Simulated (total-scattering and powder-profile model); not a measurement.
# Distances between atoms in CrClO: the function G(r)

CrClO, orthorhombic, space group Pmmn (No. 59), a = 3.190 Å, b = 3.867 Å and c = 7.952 Å (computed by DFT). Total scattering of neutrons by this structure would give the G(r) below, computed and cut at Q = 35 Å⁻¹.

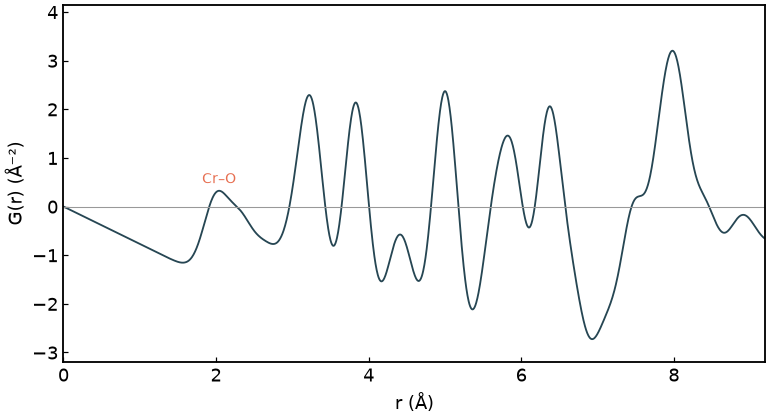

The first peak, at 2.04 Å, comes from Cr–O pairs: in the structure Cr has four O neighbours at 1.98 to 2.03 Å. Cr–Cl pairs at 2.32 Å lie under the same peak or beside it. Next come O–O pairs at 2.64 Å. Below the first distance there are no pairs, so G(r) falls along −4πρ₀r, here with ρ₀ = 0.061 atoms/Å³.
